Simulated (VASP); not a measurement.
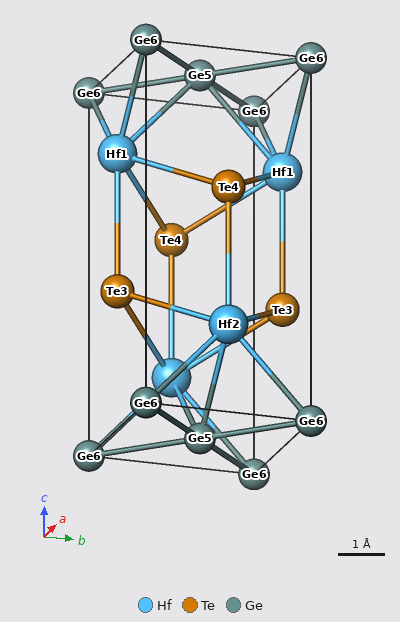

Fig. 1: The input geometry (ball-and-stick view of the cell of the calculation, seen at an oblique angle; atoms are numbered from 1 in the order of the input).

Core levels calculation, with input and output: HfGeTe (part 1 of 2)

HfGeTe (6 atoms in the cell), computed with Kohn-Sham DFT of a periodic cell, vdW-DF2, VASP PAW PBE potentials, recommended, no spin polarisation (VASP 6.6.1).

The structure derives from an entry of the Crystallography Open Database.

INCAR
```
PREC     = Accurate       # precision mode
ENCUT    = 520            # plane-wave cutoff, eV
EDIFF    = 1E-6           # SCF threshold, eV
ISMEAR   = -1             # smearing method
SIGMA    = 0.02           # smearing width, eV
LREAL    = False          # projectors in reciprocal space
LASPH    = True           # aspherical terms in the spheres
NELM     = 100            # most SCF steps
ALGO     = Fast           # electronic algorithm
ISIF     = 2              # what is computed and relaxed
LWAVE    = False          # write WAVECAR
LCHARG   = False          # write CHGCAR
GGA      = ML             # functional
LUSE_VDW = True         
AGGAC    = 0.0          
ZAB_VDW  = -1.8867      
ICORELEVEL= 1
```

KPOINTS
```
regular mesh
0
Gamma
  7 7 3
```

POSCAR
```
HfGeTe
1.0
    3.8700000000      0.0000000000      0.0000000000
    0.0000000000      3.8700000000      0.0000000000
    0.0000000000      0.0000000000      8.5000000000
Hf Te Ge
2 2 2
Direct
    0.5000000000      0.0000000000      0.7590000000
    0.0000000000      0.5000000000      0.2410000000
    0.5000000000      0.0000000000      0.3800000000
    0.0000000000      0.5000000000      0.6200000000
    0.5000000000      0.5000000000      0.0000000000
    0.0000000000      0.0000000000      0.0000000000
```

Run on 1 thread of Intel Xeon (Emerald Rapids), 64 GiB of memory available, shared host.

Launch command:
```bash
cat potpaw_PBE.64/Hf_pv/POTCAR potpaw_PBE.64/Te/POTCAR potpaw_PBE.64/Ge_d/POTCAR > POTCAR
mpirun -np 1 vasp_std > vasp.out
```

OSZICAR
```
N       E                     dE             d eps       ncg     rms          rms(c)
DAV:   1     0.583070655147E+03    0.58307E+03   -0.29269E+04  1724   0.315E+03
DAV:   2     0.747939568374E+02   -0.50828E+03   -0.49505E+03  1448   0.826E+02
DAV:   3    -0.156265995289E+02   -0.90421E+02   -0.88362E+02  1704   0.186E+02
DAV:   4    -0.208253536314E+02   -0.51988E+01   -0.51443E+01  1792   0.479E+01
DAV:   5    -0.209791664224E+02   -0.15381E+00   -0.15344E+00  1952   0.906E+00    0.535E+01
RMM:   6    -0.187539586101E+02    0.22252E+01   -0.62217E+00  1920   0.865E+00    0.350E+01
RMM:   7    -0.195248419815E+02   -0.77088E+00   -0.97505E+00  2126   0.107E+01    0.573E+00
RMM:   8    -0.191191816274E+02    0.40566E+00   -0.41511E+00  1945   0.741E+00    0.173E+00
RMM:   9    -0.189533655932E+02    0.16582E+00   -0.39025E-01  1875   0.363E+00    0.102E+00
RMM:  10    -0.189657274692E+02   -0.12362E-01   -0.12605E-01  2192   0.140E+00    0.702E-01
RMM:  11    -0.189619527404E+02    0.37747E-02   -0.19507E-02  2228   0.675E-01    0.332E-01
RMM:  12    -0.189621743628E+02   -0.22162E-03   -0.10406E-02  2150   0.348E-01    0.125E-01
RMM:  13    -0.189622450559E+02   -0.70693E-04   -0.24833E-03  2108   0.182E-01    0.850E-02
RMM:  14    -0.189623734128E+02   -0.12836E-03   -0.10672E-03  2334   0.922E-02    0.735E-02
RMM:  15    -0.189623766031E+02   -0.31903E-05   -0.44864E-04  2105   0.577E-02    0.548E-02
RMM:  16    -0.189623904931E+02   -0.13890E-04   -0.21599E-04  1975   0.309E-02    0.766E-03
RMM:  17    -0.189623971236E+02   -0.66305E-05   -0.68916E-05  1687   0.204E-02    0.929E-03
RMM:  18    -0.189624001169E+02   -0.29934E-05   -0.30288E-05  1436   0.959E-03    0.627E-03
RMM:  19    -0.189624012977E+02   -0.11807E-05   -0.14841E-05  1433   0.834E-03    0.347E-03
RMM:  20    -0.189624020798E+02   -0.78216E-06   -0.71876E-06  1246   0.675E-03
   1 F= -.18962402E+02 E0= -.18961629E+02  d E =-.154647E-02
```

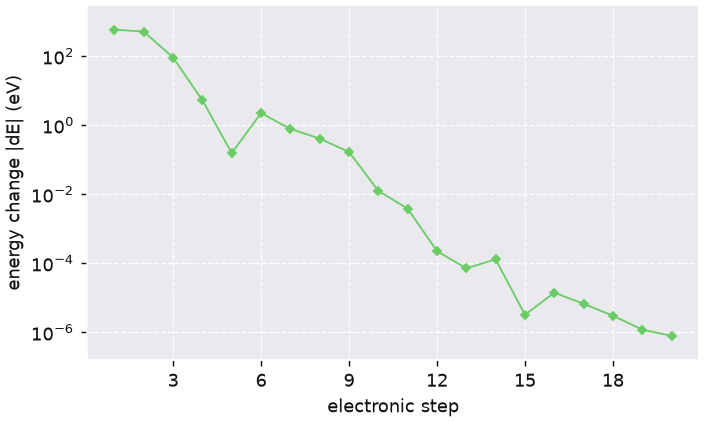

Fig. 2: Convergence of the self-consistent field: energy change |dE| against the electronic step. It takes 20 electronic steps. The density is held fixed in the first few steps, and dE rises again when its update begins.

Parts of OUTCAR
```
PREC = Accurate
   ENCUT = 520
   EDIFF = 1E-6
   ISMEAR = -1
   LREAL = False
   LASPH = True
   NELM = 100
   ISIF = 2
   GGA = ML

 ion  position               nearest neighbor table
   1  0.500  0.000  0.759-   5 2.82   6 2.82   5 2.82   6 2.82   4 2.98   4 2.98   4 2.98   4 2.98
                             3 3.22
   2  0.000  0.500  0.241-   5 2.82   6 2.82   6 2.82   5 2.82   3 2.98   3 2.98   3 2.98   3 2.98
                             4 3.22
   3  0.500  0.000  0.380-   2 2.98   2 2.98   2 2.98   2 2.98   1 3.22   4 3.41   4 3.41   4 3.41
                             4 3.41
   4  0.000  0.500  0.620-   1 2.98   1 2.98   1 2.98   1 2.98   2 3.22   3 3.41   3 3.41   3 3.41
                             3 3.41
   5  0.500  0.500  0.000-   6 2.74   6 2.74   6 2.74   6 2.74   2 2.82   2 2.82   1 2.82   1 2.82

   6  0.000  0.000  0.000-   5 2.74   5 2.74   5 2.74   5 2.74   2 2.82   1 2.82   1 2.82   2 2.82

  LATTYP: Found a simple tetragonal cell.
 ALAT       =     3.8700000000
 C/A-ratio  =     2.1963824289

  Lattice vectors:

 A1 = (   3.8700000000,   0.0000000000,   0.0000000000)
 A2 = (   0.0000000000,   3.8700000000,   0.0000000000)
 A3 = (   0.0000000000,   0.0000000000,   8.5000000000)

Analysis of symmetry for initial positions (statically):
=====================================================================
 Subroutine PRICEL returns:
 Original cell was already a primitive cell.

 Routine SETGRP: Setting up the symmetry group for a
 simple tetragonal supercell.

 Subroutine GETGRP returns: Found 16 space group operations
 (whereof  8 operations were pure point group operations)
 out of a pool of 16 trial point group operations.

The static configuration has the point symmetry D_2d.
 The point group associated with its full space group is D_4h.

Analysis of symmetry for dynamics (positions and initial velocities):
=====================================================================
 Subroutine PRICEL returns:
 Original cell was already a primitive cell.

 Routine SETGRP: Setting up the symmetry group for a
 simple tetragonal supercell.

 Subroutine GETGRP returns: Found 16 space group operations
 (whereof  8 operations were pure point group operations)
 out of a pool of 16 trial point group operations.

The dynamic configuration has the point symmetry D_2d.
 The point group associated with its full space group is D_4h.

 Subroutine INISYM returns: Found 16 space group operations
 (whereof  8 operations are pure point group operations),
 and found     1 'primitive' translations

----------------------------------------------------------------------------------------

                                     Primitive cell

  volume of cell :     127.3037

  direct lattice vectors                    reciprocal lattice vectors
     3.870000000  0.000000000  0.000000000     0.258397933  0.000000000  0.000000000
     0.000000000  3.870000000  0.000000000     0.000000000  0.258397933  0.000000000
     0.000000000  0.000000000  8.500000000     0.000000000  0.000000000  0.117647059

  length of vectors
     3.870000000  3.870000000  8.500000000     0.258397933  0.258397933  0.117647059

  position of ions in fractional coordinates (direct lattice)
     0.500000000  0.000000000  0.759000000
     0.000000000  0.500000000  0.241000000
     0.500000000  0.000000000  0.380000000
     0.000000000  0.500000000  0.620000000
     0.500000000  0.500000000  0.000000000
     0.000000000  0.000000000  0.000000000

  ion indices of the primitive-cell ions
   primitive index   ion index
                 1           1
                 2           2
                 3           3
                 4           4
                 5           5
                 6           6

----------------------------------------------------------------------------------------

 KPOINTS: regular mesh

Automatic generation of k-mesh.
 Grid dimensions read from file:
 generate k-points for:    7    7    3

 Generating k-lattice:

  Cartesian coordinates                     Fractional coordinates (reciprocal lattice)
     0.036913990  0.000000000  0.000000000     0.142857143  0.000000000  0.000000000
     0.000000000  0.036913990  0.000000000     0.000000000  0.142857143  0.000000000
     0.000000000  0.000000000  0.039215686     0.000000000  0.000000000  0.333333333

  Length of vectors
     0.036913990  0.036913990  0.039215686

  Shift w.r.t. Gamma in fractional coordinates (k-lattice)
     0.000000000  0.000000000  0.000000000

 Subroutine IBZKPT returns following result:
 ===========================================

 Found     20 irreducible k-points:

 Following reciprocal coordinates:
            Coordinates               Weight
  0.000000  0.000000  0.000000      1.000000
  0.142857  0.000000  0.000000      4.000000
  0.285714  0.000000  0.000000      4.000000
  0.428571  0.000000  0.000000      4.000000
  0.142857  0.142857  0.000000      4.000000
  0.285714  0.142857  0.000000      8.000000
  0.428571  0.142857  0.000000      8.000000
  0.285714  0.285714  0.000000      4.000000
  0.428571  0.285714  0.000000      8.000000
  0.428571  0.428571  0.000000      4.000000
  0.000000  0.000000  0.333333      2.000000
  0.142857  0.000000  0.333333      8.000000
  0.285714  0.000000  0.333333      8.000000
  0.428571  0.000000  0.333333      8.000000
  0.142857  0.142857  0.333333      8.000000
  0.285714  0.142857  0.333333     16.000000
  0.428571  0.142857  0.333333     16.000000
  0.285714  0.285714  0.333333      8.000000
  0.428571  0.285714  0.333333     16.000000
  0.428571  0.428571  0.333333      8.000000
   k-points           NKPTS =     20   k-points in BZ     NKDIM =     20   number of bands    NBANDS=     36
   number of dos      NEDOS =    301   number of ions     NIONS =      6
   total plane-waves  NPLWV =  57600
   dimension x,y,z NGX =    30 NGY =   30 NGZ =   64
   dimension x,y,z NGXF=    60 NGYF=   60 NGZF=  128
   ions per type =               2   2   2
   NGX,Y,Z   is equivalent  to a cutoff of  12.89, 12.89, 12.52 a.u.
   NGXF,Y,Z  is equivalent  to a cutoff of  25.77, 25.77, 25.03 a.u.
 SYSTEM =  unknown system
   PREC   = accura    normal or accurate (medium, high low for compatibility)
   ISTART =      0    job   : 0-new  1-cont  2-samecut
   ICHARG =      2    charge: 1-file 2-atom 10-const
   ISPIN  =      1    spin polarized calculation?
   LNONCOLLINEAR =      F non collinear calculations
   LSORBIT =      F    spin-orbit coupling
   LASPH  =      T    aspherical Exc in radial PAW
   ENCUT  =  520.0 eV  38.22 Ry    6.18 a.u.   7.20  7.20 15.80*2*pi/ulx,y,z
   NELM   =    100;   NELMIN=  2; NELMDL= -5     # of ELM steps
   EDIFF  = 0.1E-05   stopping-criterion for ELM
   LREAL  =      F    real-space projection
   EDIFFG = 0.1E-04   stopping-criterion for IOM
   NSW    =      0    number of steps for IOM
   IBRION =     -1    ionic relax: 0-MD 1-quasi-New 2-CG
   NFREE  =      0    steps in history (QN), initial steepest desc. (CG)
   ISIF   =      2    stress and relaxation
   ISYM   =      2    0-nonsym 1-usesym 2-fastsym
   POTIM  = 0.5000    time-step for ionic-motion
   TEBEG  =    0.0;   TEEND  =   0.0 temperature during run
   PSTRESS=    0.0 pullay stress
   NELECT =      60.0000    total number of electrons
   NUPDOWN=      -1.0000    fix difference up-down
   EMIN   =  10.00;   EMAX   =-10.00  energy-range for DOS
   EFERMI =   0.00;   METHOD = LEGACY
   ISMEAR =    -1;   SIGMA  =   0.02  broadening in eV -4-tet -1-fermi 0-gaus
   EFERMI_NEDOS =   21; number of points for ismear=-14 and -15
   IALGO  =     68    algorithm
   IMIX   =      4    mixing-type and parameters
     AMIX     =   0.40;   BMIX     =  1.00
     AMIX_MAG =   1.60;   BMIX_MAG =  1.00
  volume/ion in A,a.u.               =      21.22       143.18
  Fermi-wavevector in a.u.,A,eV,Ry     =   1.274026  2.407560 22.084191  1.623142
  Thomas-Fermi vector in A             =   2.406817
   LORBIT       =      0    0 simple, 1 ext, 2 COOP (PROOUT), +10 PAW based schemes
   GGA     = ML    functional components
   LHFCALC =     F    Hartree Fock is set to
   AEXX    =    0.0000 exact exchange contribution
   IVDW_NL    =     1    kernel type
   BPARAM     = 6.3000
   IVDW    =     0    specifies the selected vdW correction
   LEPSILON=     F    determine dielectric tensor
   LRPA    =     F    only Hartree local field effects (RPA)
 non-spin polarized calculation
 RMM-DIIS sequential band-by-band and
  energy-cutoff  :      520.00
  volume of cell :      127.30
 maximum number of plane-waves:      3445
 NGX is ok and might be reduce to    30
   NGX = 15   NGY = 15   NGZ = 31

 number of electron      60.0000021 magnetization

 Free energy of the ion-electron system (eV)
  ---------------------------------------------------
  ext. energy  EPLUGINS =         0.00000000
  ---------------------------------------------------
  free energy    TOTEN  =       -18.96240208 eV

  energy without entropy =      -18.96085561  energy(sigma->0) =      -18.96162884
```

The VASP run behind this (6 atoms in its input) took 3.1 min on one MPI rank of Intel Xeon Platinum 8559C (Emerald Rapids). The machine was shared with other jobs.
